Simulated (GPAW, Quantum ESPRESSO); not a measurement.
# ZrCl (P-3m1): the Cl K absorption edge, part 3 of 4

Do two independent programs agree on the Cl K edge of ZrCl (P-3m1)? The same cell and functional are run with XSpectra and with GPAW.

Quantum ESPRESSO 7.5 and GPAW 26.7.0; core-hole supercells, plane-wave PAW LDA.

So far. Step 8 (Spectrum with XCH, Cl atom 3 (Quantum ESPRESSO)): The total-energy difference is 2826.81 eV. One term is added: -17.80 eV, since the hole is spin-paired here and a spin-polarised one costs that much less in the free atom (computed apart). The photon energy is then 2809.01 eV. The functional leaves an error in such absolute values: in the free atom LDA prices this hole 9.7 eV below PBE (computed apart), and PBE is itself good to a few eV.

**9. Another broadening**

Level of this step: X-ray absorption near-edge structure, plane-wave PAW LDA, one-electron final states by a Lanczos continued fraction (Quantum ESPRESSO).

The final state's lifetime shortens with energy, so measured features broaden above the edge; the saved Lanczos coefficients are redrawn with a width that grows.

xspectra_plot.in reads:

```
&input_xspectra
   calculation='xanes_dipole', edge='K'
   prefix='x', outdir='tmp', xiabs=2, xe0=9.8127
   xonly_plot=.true., x_save_file='xanes.sav'
   xniter=3000, xcheck_conv=20, xerror=0.005
   xcoordcrys=.false., xepsilon(1)=1, xepsilon(2)=0, xepsilon(3)=0
/
&plot
   xnepoint=413, xemin=-10, xemax=45, terminator=.true., cut_occ_states=.true.
   gamma_mode='variable', gamma_energy(1)=4, gamma_energy(2)=25, gamma_value(1)=0.32, gamma_value(2)=2.5
/
&pseudos
   filecore='../Cl.wfc'
/
&cut_occ
   cut_desmooth=0.1, cut_stepl=0.05, cut_stepu=0.05, cut_ierror=1e-5
/
6 6 3 0 0 0
```

Started as:

```bash
OMP_NUM_THREADS=1 xspectra.x -in xspectra_plot.in > xspectra_plot.out
```

Numbers of over 12 decimals in the logs are rounded to 6 here.

The program printed:

```text
     [... banner and references ...]
Reading input_file
     -------------------------------------------------------------------------

     calculation: xanes_dipole

     xonly_plot: TRUE
        => only the spectrum plot

     main plot parameters:
        cut_occ_states: TRUE
        gamma_mode:  variable
        -> first, constant up to point ( 4.00, 0.32) [eV]
        -> then, linear up to point (25.00, 2.50) [eV]
        -> finally, constant up to xemax
        xemin [eV]: -10.00
        xemax [eV]:  45.00
        xnepoint:  413
[...]
xemin [eV]: -10.00
        xemax [eV]:  45.00
        xnepoint:  413
        energy-dependent broadening parameter:
         -> first, constant up to point ( 4.00, 0.32) [eV]
         -> then, linear up to point (25.00, 2.50) [eV]
         -> finally, constant up to xemax
        Core level energy [eV]:  -2822.
         (from electron binding energy of neutral atoms in X-ray data booklet)

     Cross-section successfully written in xanes.dat

     -------------------------------------------------------------------------
                                END JOB XSpectra
     -------------------------------------------------------------------------
[key lines of the parts left out:]
Fermi level [eV]:  10.1449
```

Elapsed: 3.6 s, on 1 MPI rank of Arm Neoverse V2, shared host; peak memory 0.05 GiB.

With a Lorentzian half width 0.32 eV up to 4 eV, rising linearly to 2.5 eV at 25 eV, the maxima are 2.4 eV (1.38), 5.8 eV (1.42), 8.0 eV (1.33) and 19.2 eV (1.11).

**10. The field without a hole (GPAW)**

The second program starts from its own ground state, on the same cell and functional.

scf.py reads:

```python
import numpy as np
from ase import Atoms
from ase.parallel import parprint, paropen
from gpaw import GPAW, PW, FermiDirac, Mixer, MixerDif, setup_paths
from gpaw.test import gen
setup_paths.insert(0, '.')
gen('Cl', name='nch1s', xcname='LDA', corehole=(1, 0, 0), write_xml=True)
from gpaw.mpi import world
world.barrier()

atoms = Atoms('Zr2Cl2',
    cell=[[3.34721105, 0, 0],
     [-1.67360552, 2.8987698, 0],
     [0, 0, 9.5681473]],
    scaled_positions=[[0.33333333, 0.66666667, 0.36887481],
     [0.66666667, 0.33333333, 0.63112519],
     [0.33333333, 0.66666667, 0.8190517],
     [0.66666667, 0.33333333, 0.1809483]],
    pbc=True)
atoms.calc = calc = GPAW(legacy_gpaw=True, mode=PW(500), xc='LDA', setups={2: 'nch1s'},
    kpts={'size': (9, 9, 3), 'gamma': True}, occupations=FermiDirac(0.05),
    charge=0, mixer=Mixer(0.1, 5, 50), maxiter=150,
    convergence={'density': 0.0001}, txt='scf.txt')
energy = atoms.get_potential_energy() + calc.get_reference_energy()
ef = calc.get_fermi_level()
out = dict(energy=energy, fermi=ef, forces=atoms.get_forces().tolist())
parprint(f'all-electron energy {energy:.4f} eV, Fermi level {ef:.4f} eV')
ev = np.array([[calc.get_eigenvalues(k, s) for k in range(len(calc.get_ibz_k_points()))] for s in range(calc.get_number_of_spins())])
out['homo'], out['lumo'], out['counts'] = ev[ev < ef].max(), ev[ev > ef].min(), sorted(set((ev < ef).sum((0, 2)).tolist()))
out['filled'] = (ev[:, 0] < ef).sum(1).tolist()
import json
with paropen('out.json', 'w') as f:
    json.dump(out, f)
```

Started as:

```bash
OMP_NUM_THREADS=1 mpirun -n 4 gpaw python scf.py
```

The program printed:

```text
Input parameters:
  convergence: {density: 0.0001}
  kpts: {gamma: True,
         size: (9, 9, 3)}
  maxiter: 150
  mixer: {backend: pulay,
          beta: 0.1,
          method: separate,
          nmaxold: 5,
          weight: 50}
  mode: {ecut: 500.0,
         name: pw}
  occupations: {fixmagmom: False,
                name: fermi-dirac,
                width: 0.05}
  setups: {2: nch1s}

Initialize ...

[...]
3s(2) :    -0.760282     1.143215
*s    :     0.239718
3p(5) :    -0.319739     1.008389
*p    :     0.680261
*d    :     0.000000
--------------------------------

Diagonalizing with gridspacing h=0.050

state   all-electron     PAW
-------------------------------
3s:      -0.760282    -0.760987
3p:      -0.319739    -0.320416
*d:                    0.046341
*f:                    0.076040
-------------------------------
all-electron energy -220637.4747 eV, Fermi level 6.5965 eV
[key lines of the parts left out:]
Converged after 17 iterations.
Dipole moment: (-0.000002, 0.000001, -0.000010) |e|*Ang
Free energy:    -26.101749
Fermi level: 6.59655
```

The mesh shows no gap, so the system is treated as a metal and the core electron is put at the Fermi level (neutral cell).

**11. Spectrum without a core hole, Cl atom 3 (GPAW)**

This cheap baseline ignores the attraction of the hole: it shows the absorber's empty states as they are in the ground state. The data set with a hole of occupation 0 only carries the core orbital.

xas.py reads:

```python
import numpy as np
from ase import Atoms
from ase.parallel import parprint, paropen
from gpaw import GPAW, PW, FermiDirac, Mixer, MixerDif, setup_paths
from gpaw.test import gen
setup_paths.insert(0, '.')
gen('Cl', name='nch1s', xcname='LDA', corehole=(1, 0, 0), write_xml=True)
from gpaw.mpi import world
world.barrier()

atoms = Atoms('Zr2Cl2',
    cell=[[3.34721105, 0, 0],
     [-1.67360552, 2.8987698, 0],
     [0, 0, 9.5681473]],
    scaled_positions=[[0.33333333, 0.66666667, 0.36887481],
     [0.66666667, 0.33333333, 0.63112519],
     [0.33333333, 0.66666667, 0.8190517],
     [0.66666667, 0.33333333, 0.1809483]],
    pbc=True)
atoms.calc = calc = GPAW(legacy_gpaw=True, mode=PW(500), xc='LDA', setups={2: 'nch1s'},
    kpts={'size': (12, 12, 4), 'gamma': True}, occupations=FermiDirac(0.1),
    charge=0, mixer=Mixer(0.1, 5, 50), maxiter=150,
    convergence={'density': 0.0001}, txt='scf.txt')
energy = atoms.get_potential_energy() + calc.get_reference_energy()
ef = calc.get_fermi_level()
out = dict(energy=energy, fermi=ef, forces=atoms.get_forces().tolist())
parprint(f'all-electron energy {energy:.4f} eV, Fermi level {ef:.4f} eV')
ev = np.array([[calc.get_eigenvalues(k, s) for k in range(len(calc.get_ibz_k_points()))] for s in range(calc.get_number_of_spins())])
out['homo'], out['lumo'], out['counts'] = ev[ev < ef].max(), ev[ev > ef].min(), sorted(set((ev < ef).sum((0, 2)).tolist()))
out['filled'] = (ev[:, 0] < ef).sum(1).tolist()

from ase.units import Ha
from gpaw.xas import dipole_matrix_elements
nb = int(calc.get_number_of_electrons() / 2) + 68
top, nb = nb, nb + 8 + nb // 12
nscf = calc.fixed_density(kpts={'size': (7, 7, 2), 'gamma': True}, nbands=nb,
    convergence={'bands': top, 'eigenstates': 1e-5}, maxiter=60, txt='nscf.txt')
cell = atoms.cell.array
ops = [cell.T @ U.T @ np.linalg.inv(cell.T) for U in nscf.wfs.kd.symmetry.op_scc]
E = np.arange(-25, 34, 0.1)
fwhm = np.interp(E, [4, 25], [0.9, 3.5])
Y, X, zero, highest = 0, 0, 1e9, 1e9
for spin in range(nscf.get_number_of_spins()):
    wfs = nscf.wfs
    A = dipole_matrix_elements(wfs.setups[2])
    eps = np.zeros((wfs.kd.nibzkpts, nb))
    d = np.zeros((3, A.shape[1], wfs.kd.nibzkpts, nb), complex)
    for kpt in wfs.kpt_u:
        if kpt.s == spin and 2 in kpt.P_ani:
            eps[kpt.k] = kpt.eps_n * Ha
            d[:, :, kpt.k] = (kpt.weight * wfs.nspins / 2) ** 0.5 * np.inner(A, kpt.P_ani[2])
    world.sum(eps)
    world.sum(d)
    T = np.einsum('amkn,bmkn->abkn', d, d.conj()).real
    T = sum(np.einsum('ai,ijkn,bj->abkn', R, T, R) for R in ops) / len(ops)
    empty = eps > ef
    zero, highest = min(zero, eps[empty].min()), min(highest, eps[:, top - 1].min())
    lines = [(eps, T, empty)] if spin == 0 else lines + [(eps, T, empty)]
for eps, T, empty in lines:
    f = np.einsum('aakn->akn', T).reshape(3, -1)
    x = eps.ravel() - zero
    w = np.interp(x, E, fwhm) / 2.35482
    g = np.exp(-0.5 * ((E[:, None] - x) / w) ** 2) / (w * (2 * np.pi) ** 0.5)
    Y = Y + (f * empty.ravel()) @ g.T
    X = X + (f * ~empty.ravel()) @ g.T
out.update(E=E.round(2).tolist(), xas=Y.tolist(), xes=X.tolist(), zero=zero, valid=highest - zero, nk=len(eps), nb=nb)
for i in range(0, len(E), 10):
    parprint(f'{E[i]:7.2f}', *(f'{v:10.3e}' for v in Y[:, i]))
import json
with paropen('out.json', 'w') as f:
    json.dump(out, f)
```

Started as:

```bash
OMP_NUM_THREADS=1 mpirun -n 4 gpaw python xas.py
```

The program printed:

```text
Input parameters:
  convergence: {density: 0.0001}
  kpts: {gamma: True,
         size: (12, 12, 4)}
  maxiter: 150
  mixer: {backend: pulay,
          beta: 0.1,
          method: separate,
          nmaxold: 5,
          weight: 50}
  mode: {ecut: 500.0,
         name: pw}
  occupations: {fixmagmom: False,
                name: fermi-dirac,
                width: 0.1}
  setups: {2: nch1s}

Initialize ...

[...]
*p    :     0.680261
*d    :     0.000000
--------------------------------

Diagonalizing with gridspacing h=0.050

state   all-electron     PAW
-------------------------------
3s:      -0.760282    -0.760987
3p:      -0.319739    -0.320416
*d:                    0.046341
*f:                    0.076040
-------------------------------
all-electron energy -220637.4808 eV, Fermi level 6.6100 eV
[...]
32.00  1.865e-06  1.865e-06  2.393e-06
  33.00  1.781e-06  1.781e-06  2.201e-06
[key lines of the parts left out:]
Converged after 17 iterations.
Dipole moment: (-0.000002, 0.000001, -0.000008) |e|*Ang
Free energy:    -26.129862
Fermi level: 6.61004
```

The Cl K spectrum, Cl atom 3, no core hole (energy from the lowest empty level; intensity scaled to a mean of 1 over the first 20 eV; polarised curves are means over the symmetry-equivalent atoms):

| E (eV) | isotropic | ε ⊥ c | ε ∥ c |
| --- | --- | --- | --- |
| -2.0 | 0.00 | 0.00 | 0.00 |
| -0.5 | 0.03 | 0.03 | 0.03 |
| 1.0 | 0.85 | 1.12 | 0.31 |
| 2.5 | 1.21 | 1.05 | 1.54 |
| 4.0 | 1.31 | 1.18 | 1.58 |
| 5.5 | 0.77 | 0.70 | 0.89 |
| 7.0 | 1.15 | 0.69 | 2.07 |
| 8.5 | 1.48 | 1.57 | 1.31 |
| 10.0 | 1.36 | 1.69 | 0.72 |
| 11.5 | 0.91 | 1.09 | 0.56 |
| 13.0 | 0.80 | 0.84 | 0.72 |
| 14.5 | 0.73 | 0.66 | 0.86 |
| 16.0 | 0.78 | 0.69 | 0.95 |
| 17.5 | 0.96 | 0.86 | 1.14 |
| 19.0 | 1.10 | 1.09 | 1.13 |
| 20.5 | 1.08 | 1.17 | 0.91 |
| 22.0 | 0.97 | 1.03 | 0.85 |
| 23.5 | 0.97 | 0.97 | 0.95 |
| 25.0 | 0.98 | 0.99 | 0.98 |
| 26.5 | 1.02 | 1.00 | 1.07 |
| 28.0 | 1.02 | 0.96 | 1.14 |
| 29.5 | 1.03 | 0.94 | 1.21 |
| 31.0 | 1.01 | 0.91 | 1.21 |

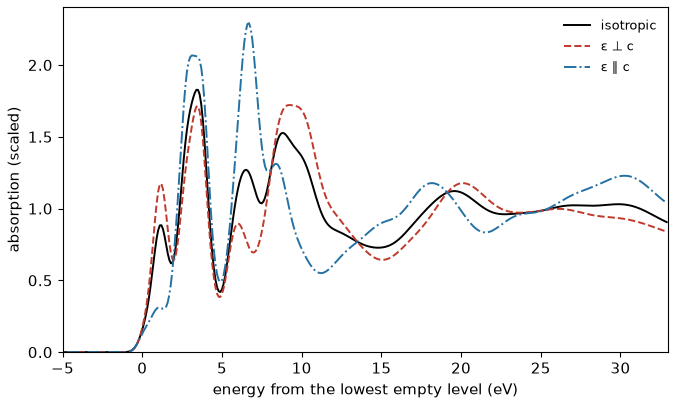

The Cl K edge, Cl atom 3, no core hole: main maxima at 3.4, 6.5 and 8.8 eV.

Main maxima below 24 eV (height): 1.2 eV (0.88), 3.4 eV (1.83), 6.5 eV (1.27), 8.8 eV (1.53) and 19.6 eV (1.12). 

The same matrix elements for filled bands give the Cl K emission of Cl atom 3 (ground-state approximation; energy from the lowest empty level, largest value 1):

| E (eV) | emission |
| --- | --- |
| -24.0 | 0.00 |
| -22.5 | 0.00 |
| -21.0 | 0.00 |
| -19.5 | 0.00 |
| -18.0 | 0.00 |
| -16.5 | 0.00 |
| -15.0 | 0.00 |
| -13.5 | 0.00 |
| -12.0 | 0.00 |
| -10.5 | 0.00 |
| -9.0 | 0.00 |
| -7.5 | 0.02 |
| -6.0 | 0.70 |
| -4.5 | 0.78 |
| -3.0 | 0.02 |
| -1.5 | 0.08 |
| 0.0 | 0.01 |
| 1.5 | 0.00 |
| 3.0 | 0.00 |

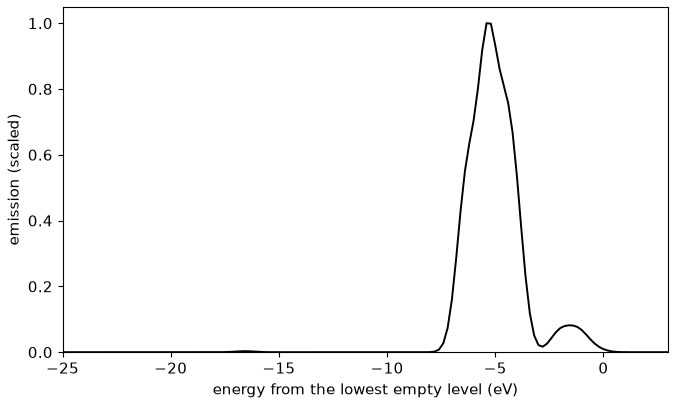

X-ray emission from the filled bands.

Emission maxima: -5.4 eV (1.00) and -1.6 eV (0.08).

**12. Reference energy of the supercell (GPAW)**

Total energies of two programs can't be mixed, so the cell and mesh of GPAW's hole run get a reference energy of their own.

scf.py, as its differences from that of step 10:

```diff
@@ -10,13 +10,21 @@
 
-atoms = Atoms('Zr2Cl2',
-    cell=[[3.34721105, 0, 0],
-     [-1.67360552, 2.8987698, 0],
-     [0, 0, 9.5681473]],
-    scaled_positions=[[0.33333333, 0.66666667, 0.36887481],
-     [0.66666667, 0.33333333, 0.63112519],
-     [0.33333333, 0.66666667, 0.8190517],
-     [0.66666667, 0.33333333, 0.1809483]],
+atoms = Atoms('Zr6Cl6',
+    cell=[[5.02081657, 2.8987698, 0],
+     [0, -5.7975396, 0],
+     [0, 0, -9.5681473]],
+    scaled_positions=[[0, 0.66666667, 0.63112519],
+     [0.33333333, 0.33333333, 0.63112519],
+     [0.66666667, 0, 0.63112519],
+     [0.33333333, 0, 0.36887481],
+     [0.66666667, 0.66666667, 0.36887481],
+     [0, 0.33333333, 0.36887481],
+     [0, 0.66666667, 0.1809483],
+     [0.33333333, 0.33333333, 0.1809483],
+     [0.66666667, 0, 0.1809483],
+     [0.33333333, 0, 0.8190517],
+     [0.66666667, 0.66666667, 0.8190517],
+     [0, 0.33333333, 0.8190517]],
     pbc=True)
-atoms.calc = calc = GPAW(legacy_gpaw=True, mode=PW(500), xc='LDA', setups={2: 'nch1s'},
-    kpts={'size': (9, 9, 3), 'gamma': True}, occupations=FermiDirac(0.05),
+atoms.calc = calc = GPAW(legacy_gpaw=True, mode=PW(500), xc='LDA', setups={6: 'nch1s'},
+    kpts={'size': (3, 3, 2), 'gamma': True}, occupations=FermiDirac(0.1),
     charge=0, mixer=Mixer(0.1, 5, 50), maxiter=150,
```

Started as:

```bash
OMP_NUM_THREADS=1 mpirun -n 4 gpaw python scf.py
```

The program printed:

```text
Input parameters:
  convergence: {density: 0.0001}
  kpts: {gamma: True,
         size: (3, 3, 2)}
  maxiter: 150
  mixer: {backend: pulay,
          beta: 0.1,
          method: separate,
          nmaxold: 5,
          weight: 50}
  mode: {ecut: 500.0,
         name: pw}
  occupations: {fixmagmom: False,
                name: fermi-dirac,
                width: 0.1}
  setups: {6: nch1s}

Initialize ...

[...]
3s(2) :    -0.760282     1.143215
*s    :     0.239718
3p(5) :    -0.319739     1.008389
*p    :     0.680261
*d    :     0.000000
--------------------------------

Diagonalizing with gridspacing h=0.050

state   all-electron     PAW
-------------------------------
3s:      -0.760282    -0.760987
3p:      -0.319739    -0.320416
*d:                    0.046341
*f:                    0.076040
-------------------------------
all-electron energy -661912.3546 eV, Fermi level 6.6679 eV
[key lines of the parts left out:]
Converged after 22 iterations.
Dipole moment: (-0.000000, -0.000000, -0.000000) |e|*Ang
Free energy:    -78.322013
Fermi level: 6.66786
```

Reference energy: -661912.355 eV with the cores included.

[end of part 3 of 4]

[Banner, clock and machine lines of the logs are left out without a mark of their own.]

[Logs are printed without paths, hosts, clocks, repeated set-up lines and the standing remarks that a program may print on its own settings, such as how far it seeks lower states.]

[Hosts, paths, dates, database ids (printed as entryN), source tags and the programs' standing remarks are cut or masked in the printed files.]

[Lists of maxima count a maximum above −3 eV only where it reaches 4 % of the highest in the window and stands out from its surroundings by 2 % of it (1.5 % where it reaches 55 %); shoulders and weaker maxima are passed over, and of the rest the first, up to two pre-edge ones and the few strongest are named.]
